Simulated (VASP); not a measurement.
## A first-principles U for FeSe2 (Ferroselite)

Aim: the Hubbard U of FeSe2 (Ferroselite) from the response of a shell to a shift of its potential. The start is a cell from a database of measured crystal structures.

Program: VASP 6.6.1. Level of theory: PBEsol, spin-polarised from an antiferromagnetic start; plane waves and PAW (Fe, Fe, Se), in the first sound run; inputs show where later runs differ. Results are calculated unless marked as measured.

The database entry behind the starting cell differs from later determinations by our own check (old inner coordinates), so it need not match the best structure at ambient conditions.

### 1. The structure

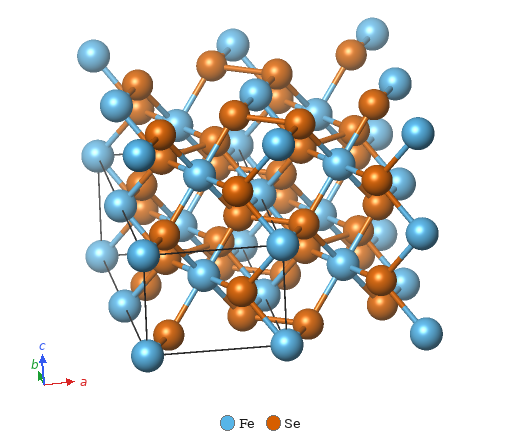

The cell as given, slightly off an axis (iron blue, selenium orange). 2×1×2 cells are drawn. Some periodic images of atoms are drawn too.

Coordinates:

```xyz
12
Lattice="4.8002 0.0000 0.0000 0.0000 11.5646 0.0000 0.0000 0.0000 3.5834" Properties=species:S:1:pos:R:3 pbc="T T T"
Fe    2.4001    2.8912    1.7917
Fe    2.4001    8.6735    1.7917
Fe    0.0000    0.0000    0.0000
Fe    0.0000    5.7823    0.0000
Se    1.3791    5.0312    1.7917
Se    1.3791   10.8135    1.7917
Se    3.4211    0.7511    1.7917
Se    3.4211    6.5334    1.7917
Se    3.7792    3.6423    0.0000
Se    3.7792    9.4246    0.0000
Se    1.0210    2.1400    0.0000
Se    1.0210    7.9223    0.0000
```

### 2. Ground state

The shifted atom is typed as a species of its own, and density and orbitals are saved as the common start.

INCAR

```
SYSTEM = FeSe2
PREC = Accurate
ENCUT = 350
EDIFF = 1E-06
NELM = 150
ISMEAR = 0
SIGMA = 0.05
LREAL = .FALSE.
ALGO = Normal
GGA = PS
NBANDS = 56
ISPIN = 2
MAGMOM = 3 -3 3 -3 0 0 0 0 0 0 0 0
LASPH = .TRUE.
LMAXMIX = 4
LORBIT = 11
LWAVE = .TRUE.
LCHARG = .TRUE.
KPAR = 2
NCORE = 2
AMIX = 0.2
BMIX = 1E-04
AMIX_MAG = 0.8
BMIX_MAG = 1E-04
```

POSCAR

```
FeSe2
1.0
    4.8002000000      0.0000000000      0.0000000000
    0.0000000000     11.5646000000      0.0000000000
    0.0000000000      0.0000000000      3.5834000000
Fe Fe Se
1 3 8
Direct
    0.5000000000      0.2500000000      0.5000000000
    0.5000000000      0.7500000000      0.5000000000
    0.0000000000      0.0000000000      0.0000000000
    0.0000000000      0.5000000000      0.0000000000
    0.2873000000      0.4350500000      0.5000000000
    0.2873000000      0.9350500000      0.5000000000
    0.7127000000      0.0649500000      0.5000000000
    0.7127000000      0.5649500000      0.5000000000
    0.7873000000      0.3149500000      0.0000000000
    0.7873000000      0.8149500000      0.0000000000
    0.2127000000      0.1850500000      0.0000000000
    0.2127000000      0.6850500000      0.0000000000
```

KPOINTS

```
Automatic mesh
0
Gamma
3 2 4
0 0 0
```

PAW data sets: Fe, Fe and Se (PBE family, release 64).

Command:

```bash
$ mpirun -np 4 vasp_std
```

Log:

```text
[banner, memory and clock lines left out]
running    4 mpi-ranks, on    1 nodes
 distrk:  each k-point on    2 cores,    2 groups
 distr:  one band on    2 cores,    1 groups

 POSCAR found type information on POSCAR FeFeSe
 POSCAR found :  3 types and      12 ions
|                                                                             |
|               ----> ADVICE to this user running VASP <----                  |
|                                                                             |
|     You enforced a specific xc type in the INCAR file but a different       |
|     [... a line on the potential file left out ...]
|     I HOPE YOU KNOW WHAT YOU ARE DOING!                                     |
|                                                                             |

 LDA part: xc-table for (Slater+PW92), standard interpolation
 POSCAR, INCAR and KPOINTS ok, starting setup
 FFT: planning ... GRIDC
 FFT: planning ... GRID_SOFT
 FFT: planning ... GRID
 WAVECAR not read
 entering main loop
       N       E                     dE             d eps       ncg     rms          rms(c)
DAV:   1     0.598794645125E+03    0.59879E+03   -0.25159E+04  2688   0.103E+03
DAV:   2     0.245737328999E+01   -0.59634E+03   -0.56422E+03  2744   0.303E+02
DAV:   3    -0.717090575055E+02   -0.74166E+02   -0.67618E+02  3472   0.115E+02
DAV:   4    -0.758386682046E+02   -0.41296E+01   -0.40468E+01  3416   0.298E+01
DAV:   5    -0.759516115015E+02   -0.11294E+00   -0.11277E+00  3464   0.465E+00    0.320E+01
DAV:   6    -0.772300946868E+02   -0.12785E+01   -0.40284E+01  3976   0.744E+01    0.312E+01
DAV:   7    -0.713084209211E+02    0.59217E+01   -0.12954E+01  3736   0.566E+01    0.147E+01
DAV:   8    -0.719840393346E+02   -0.67562E+00   -0.40420E+00  4032   0.127E+01    0.874E+00
DAV:   9    -0.718329752787E+02    0.15106E+00   -0.15028E+00  4016   0.142E+01    0.349E+00
DAV:  10    -0.719790483686E+02   -0.14607E+00   -0.24578E-01  3992   0.806E+00    0.327E+00
DAV:  11    -0.719495819808E+02    0.29466E-01   -0.11628E-01  4016   0.845E+00    0.244E+00
DAV:  12    -0.719102973859E+02    0.39285E-01   -0.41261E-02  4016   0.381E+00    0.100E+00
DAV:  13    -0.719214632850E+02   -0.11166E-01   -0.25720E-02  4016   0.264E+00    0.132E+00
DAV:  14    -0.719111528974E+02    0.10310E-01   -0.15959E-02  4000   0.243E+00    0.332E-01
DAV:  15    -0.719110492255E+02    0.10367E-03   -0.32331E-03  3744   0.609E-01    0.176E-01
DAV:  16    -0.719112914241E+02   -0.24220E-03   -0.57104E-04  4064   0.512E-01    0.200E-01
DAV:  17    -0.719110310142E+02    0.26041E-03   -0.31142E-04  4216   0.411E-01    0.836E-02
DAV:  18    -0.719110008550E+02    0.30159E-04   -0.13950E-04  3904   0.109E-01    0.490E-02
DAV:  19    -0.719109967812E+02    0.40738E-05   -0.57432E-05  3728   0.568E-02    0.229E-02
DAV:  20    -0.719109989955E+02   -0.22143E-05   -0.73925E-06  3640   0.249E-02    0.141E-02
DAV:  21    -0.719109991462E+02   -0.15068E-06   -0.12898E-06  1776   0.126E-02
   1 F= -.71910999E+02 E0= -.71910993E+02  d E =-.114200E-04  mag=    -0.0000
 writing wavefunctions
```

Wall time 39 s (4 MPI ranks of Intel Xeon 6975P-C (Granite Rapids), shared host); peak memory 0.84 GiB; 2.3 min of CPU time.

The logs omit lines about the potential files and the build; timing stands in the text.

OUTCAR, selected parts (step 2):

```text
ion  position               nearest neighbor table
   1  0.500  0.250  0.500-   5 2.37   7 2.37   9 2.38  11 2.38   9 2.38  11 2.38
   2  0.500  0.750  0.500-   6 2.37   8 2.37  10 2.38  12 2.38  10 2.38  12 2.38
   3  0.000  0.000  0.000-  10 2.37  11 2.37   6 2.38   7 2.38   6 2.38   7 2.38
   4  0.000  0.500  0.000-   9 2.37  12 2.37   5 2.38   8 2.38   5 2.38   8 2.38
   5  0.287  0.435  0.500-   1 2.37   4 2.38   4 2.38   8 2.54
   6  0.287  0.935  0.500-   2 2.37   3 2.38   3 2.38   7 2.54
   7  0.713  0.065  0.500-   1 2.37   3 2.38   3 2.38   6 2.54
   8  0.713  0.565  0.500-   2 2.37   4 2.38   4 2.38   5 2.54
   9  0.787  0.315  0.000-   4 2.37   1 2.38   1 2.38  11 2.54
  10  0.787  0.815  0.000-   3 2.37   2 2.38   2 2.38  12 2.54
  11  0.213  0.185  0.000-   3 2.37   1 2.38   1 2.38   9 2.54
  12  0.213  0.685  0.000-   4 2.37   2 2.38   2 2.38  10 2.54

  LATTYP: Found a simple orthorhombic cell.
 ALAT       =     3.5834000000
 B/A-ratio  =     1.3395657755
 C/A-ratio  =     3.2272701903

 Subroutine GETGRP returns: Found  4 space group operations
 (whereof  2 operations were pure point group operations)

The static configuration has the point symmetry C_1h.
 The point group associated with its full space group is C_2h.

 Found     12 irreducible k-points:

   k-points           NKPTS =     12   k-points in BZ     NKDIM =     12   number of bands    NBANDS=     56

   dimension x,y,z NGX =    30 NGY =   72 NGZ =   24
   dimension x,y,z NGXF=    60 NGYF=  144 NGZF=   48

   ENCUT  =  350.0 eV  25.72 Ry    5.07 a.u.   7.32 17.64  5.47*2*pi/ulx,y,z

   NELECT =      80.0000    total number of electrons

 k-points in reciprocal lattice and weights: Automatic mesh
   0.00000000  0.00000000  0.00000000       0.042
   0.33333333  0.00000000  0.00000000       0.083
   0.00000000  0.50000000  0.00000000       0.042
   0.33333333  0.50000000  0.00000000       0.083
   0.00000000  0.00000000  0.25000000       0.083
   0.33333333  0.00000000  0.25000000       0.167
   0.00000000  0.50000000  0.25000000       0.083
   0.33333333  0.50000000  0.25000000       0.167
   0.00000000  0.00000000  0.50000000       0.042
   0.33333333  0.00000000  0.50000000       0.083
   0.00000000  0.50000000  0.50000000       0.042
   0.33333333  0.50000000  0.50000000       0.083

 average (electrostatic) potential at core
       1 -42.7879       2 -42.7878       3 -42.7879       4 -42.7877       5 -52.9917
       6 -52.9918       7 -52.9917       8 -52.9918       9 -52.9916      10 -52.9919
      11 -52.9917      12 -52.9918

 E-fermi :   6.1191

 spin component 1
 k-point     1 :       0.0000    0.0000    0.0000
  band No.  band energies     occupation
    ...
     36       5.1385      1.00000
     37       5.1600      1.00000
     38       5.4798      1.00000
     39       5.5933      1.00000
     40       5.5934      1.00000
     41       6.6705      0.00000
     42       6.6706      0.00000
     43       6.7746      0.00000
     44       7.1486      0.00000
     45       8.0929      0.00000
    ...

 k-point     2 :       0.3333    0.0000    0.0000
  band No.  band energies     occupation
    ...
     36       5.2042      1.00000
     37       5.3265      1.00000
     38       5.3374      1.00000
     39       5.3374      1.00000
     40       5.9964      0.99974
     41       6.8914      0.00000
     42       6.8915      0.00000
     43       7.2487      0.00000
     44       7.2573      0.00000
     45       7.6838      0.00000
    ...

 k-point     3 :       0.0000    0.5000    0.0000
  band No.  band energies     occupation
    ...
     36       5.3012      1.00000
     37       5.3119      1.00000
     38       5.3122      1.00000
     39       5.6051      1.00000
     40       5.6053      1.00000
     41       6.6927      0.00000
     42       6.6931      0.00000
     43       6.7974      0.00000
     44       6.7975      0.00000
     45       8.2885      0.00000
    ...

 k-point     4 :       0.3333    0.5000    0.0000
  band No.  band energies     occupation
    ...
     36       5.0816      1.00000
     37       5.1855      1.00000
     38       5.1856      1.00000
     39       5.8276      1.00000
     40       5.8276      1.00000
     41       6.8094      0.00000
     42       6.8095      0.00000
     43       7.7193      0.00000
     44       7.7195      0.00000
     45       7.7710      0.00000
    ...

 k-point     5 :       0.0000    0.0000    0.2500
  band No.  band energies     occupation
    ...
     36       5.0976      1.00000
     37       5.7232      1.00000
     38       5.8091      1.00000
     39       5.8092      1.00000
     40       5.8187      1.00000
     41       6.7934      0.00000
     42       6.7934      0.00000
     43       6.9904      0.00000
     44       7.0668      0.00000
     45       7.2082      0.00000
    ...

 k-point     6 :       0.3333    0.0000    0.2500
  band No.  band energies     occupation
    ...
     36       5.2671      1.00000
     37       5.5095      1.00000
     38       5.5095      1.00000
     39       5.6991      1.00000
     40       5.7574      1.00000
     41       6.8036      0.00000
     42       6.8248      0.00000
     43       6.8593      0.00000
     44       6.8593      0.00000
     45       7.4228      0.00000
    ...

  Total       -6.5058033     -7.0394250     -6.4583930      0.0000928      0.0000000      0.0000000
  in kB      -52.3993951    -56.6973201    -52.0175401      0.0007475      0.0000000      0.0000000
  external PRESSURE =     -53.7047518 kB  Pullay stress =       0.0000000 kB

  energy-cutoff  :      350.00
  volume of cell :      198.92
      direct lattice vectors                 reciprocal lattice vectors
     4.800200000  0.000000000  0.000000000     0.208324653  0.000000000  0.000000000
     0.000000000 11.564600000  0.000000000     0.000000000  0.086470782  0.000000000
     0.000000000  0.000000000  3.583400000     0.000000000  0.000000000  0.279064576

 POSITION                                       TOTAL-FORCE (eV/Angst)
 -----------------------------------------------------------------------------------
      2.40010      2.89115      1.79170         0.000088     -0.000078      0.000000
      2.40010      8.67345      1.79170        -0.000030      0.000031      0.000000
      0.00000      0.00000      0.00000         0.000049      0.000477      0.000000
      0.00000      5.78230      0.00000        -0.000013     -0.000441      0.000000
      1.37910      5.03118      1.79170        -0.367497     -0.164213      0.000000
      1.37910     10.81348      1.79170        -0.367303     -0.163694      0.000000
      3.42110      0.75112      1.79170         0.367405      0.164533      0.000000
      3.42110      6.53342      1.79170         0.367366      0.163574      0.000000
      3.77920      3.64227      0.00000        -0.367173      0.164115      0.000000
      3.77920      9.42457      0.00000        -0.367447      0.163825      0.000000
      1.02100      2.14003      0.00000         0.367141     -0.163823      0.000000
      1.02100      7.92233      0.00000         0.367414     -0.164309      0.000000
 -----------------------------------------------------------------------------------
    total drift:                                0.000034      0.000063     -0.000000

  FREE ENERGIE OF THE ION-ELECTRON SYSTEM (eV)
  ---------------------------------------------------
  free  energy   TOTEN  =       -71.9109991462 eV

  energy  without entropy=      -71.9109877262  energy(sigma->0) =      -71.91099344

 total charge
# of ion       s       p       d       tot
------------------------------------------
    1        0.405   0.551   6.462   7.418
    2        0.405   0.551   6.462   7.418
    3        0.405   0.551   6.462   7.418
    4        0.405   0.551   6.462   7.418
    5        1.465   2.260   0.090   3.815
    6        1.465   2.260   0.090   3.815
    7        1.465   2.260   0.090   3.815
    8        1.465   2.260   0.090   3.815
    9        1.465   2.260   0.090   3.815
   10        1.465   2.260   0.090   3.815
   11        1.465   2.260   0.090   3.815
   12        1.465   2.260   0.090   3.815
--------------------------------------------------
tot         13.337  20.285  26.572  60.194

 magnetization (x)
# of ion       s       p       d       tot
------------------------------------------
    1        0.000   0.000   0.000   0.000
    2       -0.000  -0.000  -0.000  -0.000
    3        0.000   0.000   0.000   0.000
    4       -0.000  -0.000  -0.000  -0.000
    5        0.000   0.000   0.000   0.000
    6       -0.000  -0.000  -0.000  -0.000
    7       -0.000  -0.000  -0.000  -0.000
    8        0.000   0.000   0.000   0.000
    9       -0.000  -0.000  -0.000  -0.000
   10        0.000   0.000   0.000   0.000
   11       -0.000  -0.000  -0.000  -0.000
   12        0.000   0.000   0.000   0.000
--------------------------------------------------
tot          0.000  -0.000  -0.000  -0.000

[... 3 further parts left out ...]
```

The gap is read on the k-mesh alone, so it is an upper bound where the band edges lie off the mesh. The PAW data sets were made with PBE, which is usual practice but a small mismatch for other functionals.

A gap read on the k-mesh alone can miss the band edges.

This step gave:

| Property | Result |
| --- | --- |
| electronic cycles | 21 |
| electrons | 80 |
| free energy (TOTEN) | -71.9110 eV |
| Fermi energy | 6.119 eV |
| metallic | no |
| gap on the k-mesh | 0.2453 eV |
| least direct gap on the k-mesh | 0.7658 eV |

The spin moment in the PAW sphere vanishes on all atoms.

Force by atom:

```csv
atom,x (eV/Å),y (eV/Å),z (eV/Å),size
Fe1,0.000,0.000,0.000,0.000
Fe2,0.000,0.000,0.000,0.000
Fe3,0.000,0.000,0.000,0.000
Fe4,0.000,0.000,0.000,0.000
Se5,-0.367,-0.164,0.000,0.403
Se6,-0.367,-0.164,0.000,0.402
Se7,0.367,0.165,0.000,0.403
Se8,0.367,0.164,0.000,0.402
Se9,-0.367,0.164,0.000,0.402
Se10,-0.367,0.164,0.000,0.402
Se11,0.367,-0.164,0.000,0.402
Se12,0.367,-0.164,0.000,0.402
```

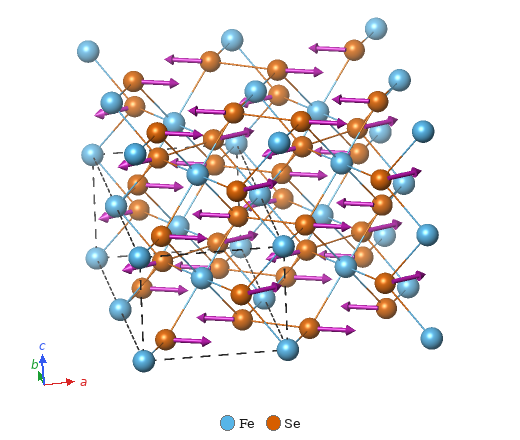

Force as arrows, the longest 0.403 eV/Å. 2×1×2 cells are drawn. Some periodic images of atoms are drawn too.

(Continued in part 2 of 4.)

[Lines on the potential files, build, host, timing and source positions are cut from VASP's logs without a mark.]

[Logs are printed without paths, hosts, clocks, repeated set-up lines and the standing remarks that a program may print on its own settings, such as how far it seeks lower states.]

[Hosts, paths, dates, database ids (printed as entryN), source tags and the programs' standing remarks are cut or masked in the printed files.]

[Runs that stopped without an error message from VASP are left out.]

[In band tables of VASP the shares of atoms and orbitals are scaled to a sum of 1 inside the atoms' spheres.]
